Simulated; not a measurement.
Run report: BaRh2As2, single-point calculation

The run: single-point calculation of BaRh2As2 (I4/mmm, 5 atoms in the cell). Method and program: DFT PBEsol, scalar-relativistic, plane waves, PAW, no spin polarisation.

The structure derives from a Materials Project entry. Figures and captions count atoms from 1; the log counts them from 0 in places.

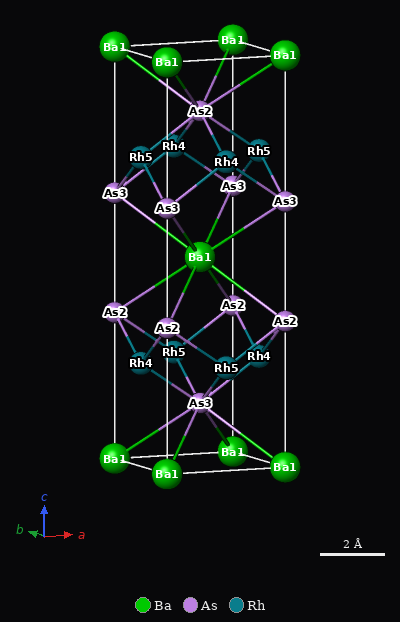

*The structure as given in the input (ball-and-stick view of the cell 2 times as large as that of the calculation, set on its symmetry axes, seen slightly off an axis; atoms are numbered from 1 in the order of the input). An atom can appear more than once, as a periodic image.*

Near neighbours in the periodic cell (some may lie outside the picture): Ba has 8 As at 3.44 Å; As has 4 Ba at 3.44 Å and 4 Rh at 2.45 Å; Rh has 4 As at 2.45 Å.

## Input file
```yaml
crystal:
  lattice:
    - [-2.0306114045, 2.0306114045, 6.530150366]
    - [2.0306114045, -2.0306114045, 6.530150366]
    - [2.0306114045, 2.0306114045, -6.530150366]
  atoms:
    - { symbol: Ba, position: [0.0, 0.0, 0.0] }
    - { symbol: As, position: [0.35475917, 0.35475917, 0.0] }
    - { symbol: As, position: [0.64524083, 0.64524083, 0.0] }
    - { symbol: Rh, position: [0.75, 0.25, 0.5] }
    - { symbol: Rh, position: [0.25, 0.75, 0.5] }
basis:
  ecutwfc: 420
kpoints:
  mp_grid: { grid: [6, 6, 6] }
hamiltonian:
  xc: pbesol
scf:
  occupations: { method: gaussian, width: 0.1 }
output:
  forces: true
  stress: true
  eigenvalues: true
```

Run as:
```bash
dft run input.yaml --threads 2 --pin off --max-ram 5120MiB --backend cpu --events-out ev --progress --plain --runs-dir out
```

## Output
```
basis.fft_grid_basis auto: the FFT boxes are laid along the combinations [[1, 0, 1], [0, 1, 1], [0, 0, 1]] of the cell's own vectors, 4.061, 4.061 and 7.134 Å long. The dense box has 30×30×48 points. Along the cell's own vectors, as sized, it would have 48×48×48, 2.56 times as many. Of the 16 symmetry operations that the crystal satisfies within crystal.symmetry.tolerance (time reversal apart; of a slab, those that keep its plane) the dense box along the cell's own vectors carries 16, and the one as laid loses 12 of those. basis.fft_grid_basis: typed keeps the cell's own vectors: state it where this run's energies or levels are differenced outside the engine with another run's, or held beside a run that keeps those vectors.
Engine: dft, x86_64-unknown-linux-gnu
Pseudopotentials: kind: paw
Pseudopotential: Ba, paw, valence charge 10, recommended cutoff 420 eV (normal), Ba.paw
Pseudopotential: As, paw, valence charge 15, recommended cutoff 420 eV (normal), As.paw
Pseudopotential: Rh, paw, valence charge 17, recommended cutoff 420 eV (normal), Rh.paw
Functional definition: PBEsol
  exchange = pbesol_x
  correlation = pbesol_c
Crystal: 5 atoms, lattice volume = 107.705 Å³
Basis set: ecut = 420 eV, 2121 PW (Γ), FFT grids on a1+a3, a2+a3, a3, exchange–correlation on 60×60×96 points (8 copies of the dense FFT grid, shifted against one another)
Bands: 45, of which v1, the nominal top of the filled ones, is band 37 counted from 1 (36 counted from 0)
Symmetry: 16 space group operations
Space group: I4/mmm (ITA 139), of the structure as read, at distance tolerance 4.8e-5 Å
k-points: 30 of 216
Non-local potential: Ba, projectors of the file, l = 0: 3, l = 1: 2, l = 2: 2, l = 3: 2
Non-local potential: As, projectors of the file, l = 0: 2, l = 1: 2, l = 2: 3, l = 3: 1
Non-local potential: Rh, projectors of the file, l = 0: 3, l = 1: 2, l = 2: 2, l = 3: 1
PAW form: soft (Blöchl's): semilocal exchange-correlation on the pseudo side does not see the compensation charge
PAW frozen core: Ba, regenerated for the run's functional, and the local potential with it (the file was generated under x = pbe(κ = 0.804, μ = 0.2195149727645171), c = pbe(β = 0.06672455060314922))
PAW frozen core: As, regenerated for the run's functional, and the local potential with it (the file was generated under x = pbe(κ = 0.804, μ = 0.2195149727645171), c = pbe(β = 0.06672455060314922))
PAW frozen core: Rh, regenerated for the run's functional, and the local potential with it (the file was generated under x = pbe(κ = 0.804, μ = 0.2195149727645171), c = pbe(β = 0.06672455060314922))
PAW one-centre angular grid: Ba, 194 points (default); XC on 64 Gauss nodes
PAW one-centre angular grid: As, 590 points (default); XC on 64 Gauss nodes
PAW one-centre angular grid: Rh, 590 points (default); XC on 64 Gauss nodes
Initial density: superposition of atomic densities (neutral atoms: chi_scale 0, normalization atom), corrected by the library's trained network
Initial wavefunctions: pseudopotential atomic-orbital guess
Functional: x = pbesol(κ = 0.804, μ = 0.12345679012345678), c = pbesol(β = 0.046)
SCF iter   1: F=—  HF=-28170.349947 eV  |F-HF|=—  |Δ(HF+E_count)|=         —  Δρ=7.52e-3  dr2=8.75e-2  ethr=1.77e-3  ⟨swp⟩=8.4  Hψ=5689  notcnv=0  defer=4
preconditioner: auto → Kerker (q_TF=auto, 2.563 Å⁻¹)  [metal: Δε(μ)=0.032 eV  Ē_g=8.537 eV  σ=0.100 eV  W_gap=0.18  n_scr=32 (ndim 8)  ℏωp=21.5 eV  f_vac=0.000  D(μ)=1.83/eV (n_scr^D=10)]
SCF iter   2: F=—  HF=-28170.338587 eV  |F-HF|=—  |Δ(HF+E_count)|=   1.14e-2  Δρ=3.41e-3  dr2=2.51e-2  ethr=1.18e-4  ⟨swp⟩=2.0  Hψ=1641  notcnv=0  defer=6
SCF iter   3: F=—  HF=-28170.335617 eV  |F-HF|=—  |Δ(HF+E_count)|=   2.97e-3  Δρ=8.46e-4  dr2=8.27e-4  ethr=3.40e-5  ⟨swp⟩=2.0  Hψ=1852  notcnv=0  defer=6
SCF iter   4: F=—  HF=-28170.335526 eV  |F-HF|=—  |Δ(HF+E_count)|=   9.09e-5  Δρ=3.16e-4  dr2=4.45e-4  ethr=1.12e-6  ⟨swp⟩=2.0  Hψ=2334  notcnv=0  defer=6
SCF iter   5: F=—  HF=-28170.335462 eV  |F-HF|=—  |Δ(HF+E_count)|=   6.49e-5  Δρ=1.62e-4  dr2=1.10e-4  ethr=6.01e-7  ⟨swp⟩=2.0  Hψ=1747  notcnv=0  defer=6
SCF iter   6: F=—  HF=-28170.335447 eV  |F-HF|=—  |Δ(HF+E_count)|=   1.50e-5  Δρ=5.37e-5  dr2=3.48e-6  ethr=1.48e-7  ⟨swp⟩=2.1  Hψ=1973  notcnv=0  defer=6
SCF iter   7: F=—  HF=-28170.335450 eV  |F-HF|=—  |Δ(HF+E_count)|=   3.63e-6  Δρ=1.25e-5  dr2=4.31e-7  ethr=4.70e-9  ⟨swp⟩=2.0  Hψ=2234  notcnv=0  defer=6
SCF iter   8: F=-28170.335450 eV  HF=-28170.335450 eV  |F-HF|=2.28e-8  |Δ(HF+E_count)|=   8.33e-8  Δρ=4.21e-6  dr2=4.08e-8  ethr=1.35e-10  ⟨swp⟩=10.5  Hψ=6355  notcnv=0
SCF 1 converged in 8 iterations: F = -28170.335450 eV  dr2 = 4.08e-8
  greatest PAW one-centre occupation: 1.000 electrons in one spin orbital (limit 2), on the Rh atom at site 4 (counted from 0), in its partial waves of l = 0
```

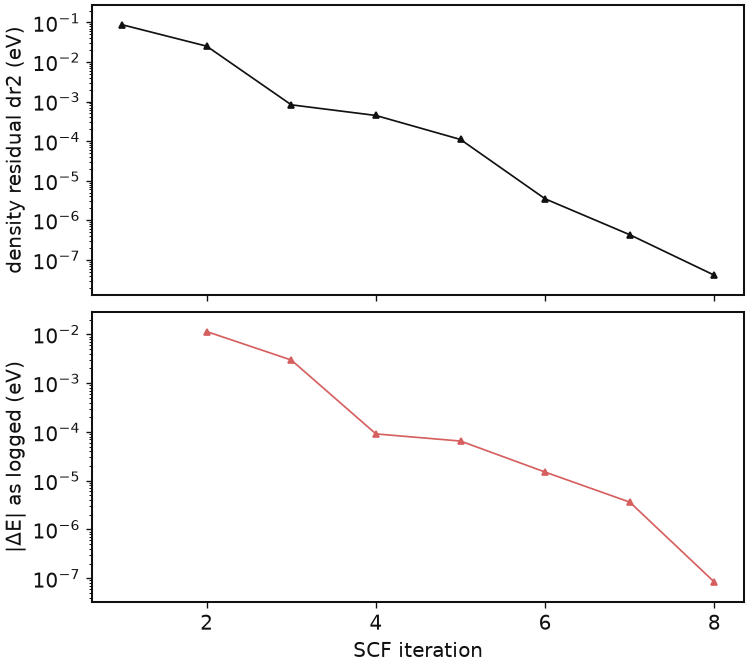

*Convergence of the self-consistent field: density residual dr2 and size of the energy change against the SCF iteration.*

The residual falls at every step.

```
SCF converged after 8 iterations
Free energy (F): -28170.335450 eV
Harris-Foulkes:  -28170.335450 eV  (|F-HF|=2.28e-8)
Internal energy: -28170.324568 eV  (E = F + TS)
E sigma→0 (E₀):  -28170.330009 eV
Entropy (-TS):   -0.010882 eV (-2.176 meV/atom)
Fermi energy:    13.738463 eV
--- Per-component energies (eV) ---
  E_band       = -853.415266
  E_kinetic    = 1526.879951
  E_local      = -10349.276611  (includes V_loc(G=0)·N_el)
  E_nonlocal   = -560.677769
  E_hartree    = 4753.343491
  E_xc         = -766.802257
  E_vxc        = -851.960808  (∫ρ·V_xc dr)
  E_paw        = -15778.460608  (= ΣΔE_a)
  E_vpaw       = -125.075002  (= ΣTr[D̂ρ^β])
  E_aug_tail   = 0.001628  (compensation charges beyond the density's cutoff)
  E_ewald      = -6997.969081
  E_core_change = 2.636690  (= ΣΔE_core)
  E_smearing   = -0.010882  (= −TS)
  E_closure    = 0.000000  (closes the sum)
  Σ components = -28170.335450   (vs F -28170.335450, Δ=0.00e0)
--- Forces (eV/Å), atoms counted from 1 ---
  atom   1  Ba    -0.00000000     0.00000000     0.00000000
  atom   2  As     0.00000000     0.00000000     0.04785096
  atom   3  As     0.00000000     0.00000000    -0.04785096
  atom   4  Rh     0.00000000    -0.00000000     0.00000000
  atom   5  Rh     0.00000000     0.00000000     0.00000000
  max |Σ_I F_I| component: 6.94e-18 eV/Å
--- Stress (GPa, compression-positive) ---
       -3.305296      -0.000000      -0.000000
       -0.000000      -3.305296      -0.000000
        0.000000      -0.000000      -3.001884
  P = ⅓ Tr σ = -3.2042 GPa (-32.042 kbar)
--- Band table (eV; the first three rows and the last of 30) ---
  k-point 0: bands = ["-65.1091", "-65.0756", "-33.1885", "-33.1885", "-32.9999", "-32.9999", "-32.9776", "-32.9343", "-22.3600", "-22.3557", "-22.3506", "-22.3495", "-22.3491", "-22.3491", "-22.3471", "-22.3471", "-22.3334", "-22.3318", "-14.4585", "0.0211", "0.5275", "0.5275", "1.1081", "2.5046", "7.6656", "8.6262", "8.6262", "8.6269", "8.9827", "10.3068", "10.3068", "11.4933", "11.5113", "12.3946", "12.8053", "12.8053", "13.5337", "13.8966", "15.5322", "15.6139", "15.8960", "15.8960", "17.3348", "18.3895", "18.4602"]
  k-point 1: bands = ["-65.1049", "-65.0797", "-33.1947", "-33.1372", "-33.0538", "-32.9953", "-32.9718", "-32.9393", "-22.3593", "-22.3560", "-22.3505", "-22.3499", "-22.3498", "-22.3493", "-22.3481", "-22.3476", "-22.3332", "-22.3317", "-14.4336", "0.1503", "0.1550", "0.3798", "1.6489", "2.4151", "8.0096", "8.3731", "8.8589", "8.9396", "9.4107", "9.5617", "10.3255", "11.3519", "11.5526", "11.9530", "11.9628", "12.2251", "13.8151", "13.9225", "14.3889", "15.6041", "16.4269", "16.4740", "17.6002", "17.7893", "18.3962"]
  k-point 2: bands = ["-65.0964", "-65.0880", "-33.2072", "-33.1606", "-33.0336", "-32.9860", "-32.9604", "-32.9495", "-22.3578", "-22.3565", "-22.3515", "-22.3504", "-22.3502", "-22.3501", "-22.3496", "-22.3487", "-22.3329", "-22.3316", "-14.3846", "-0.0594", "0.1020", "0.3799", "2.1371", "2.3435", "7.6921", "8.2095", "9.2632", "9.5562", "9.6230", "10.2421", "10.2439", "10.5048", "10.8611", "11.2420", "11.4614", "11.8242", "13.3610", "13.8834", "14.0421", "14.3365", "16.6173", "17.4750", "17.6083", "17.7942", "17.9357"]
  k-point 29: bands = ["-65.1091", "-65.0756", "-33.1885", "-33.1885", "-32.9999", "-32.9999", "-32.9776", "-32.9343", "-22.3601", "-22.3556", "-22.3505", "-22.3496", "-22.3488", "-22.3488", "-22.3474", "-22.3474", "-22.3329", "-22.3323", "-14.4580", "-0.2165", "0.5303", "0.5303", "1.9127", "1.9486", "7.7572", "8.4620", "8.5215", "8.5215", "8.9836", "10.3628", "10.3628", "11.3047", "12.3972", "12.5000", "12.9098", "13.1139", "13.1139", "13.5337", "14.5279", "15.6944", "15.6944", "17.0273", "17.8568", "17.9293", "18.3835"]
```

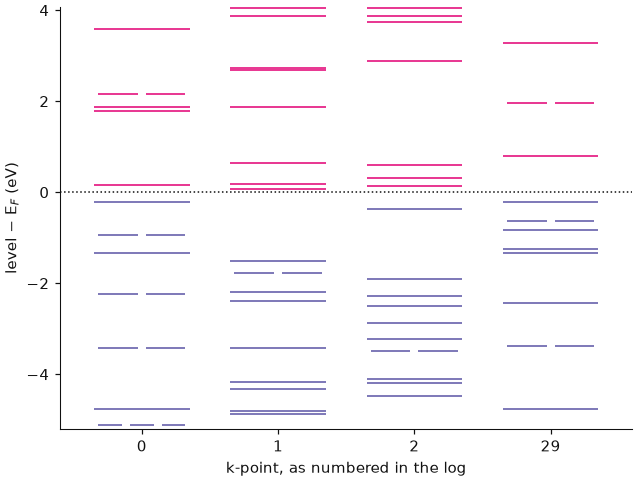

*Kohn–Sham levels near the Fermi level (dotted) at the few k-points that the log prints; levels within 0.02 eV of each other stand side by side.*

The system is metallic on the full mesh.

## Key numbers

```tsv
quantity	value
outcome	converged
space group (tolerance 0.01 Å)	I4/mmm (139)
electrons treated	74
free energy	−28170.3355 eV
Fermi energy	13.738 eV
gap on the k-point mesh	none (metallic)
pressure	−3.20 GPa
largest force (length of the vector)	0.048 eV/Å
hardware	2 threads of Intel Xeon (Sapphire Rapids), 32 GiB of memory available, shared host
wall time	3.3 s (CPU time 6.2 s)
peak memory	0.53 GiB
```
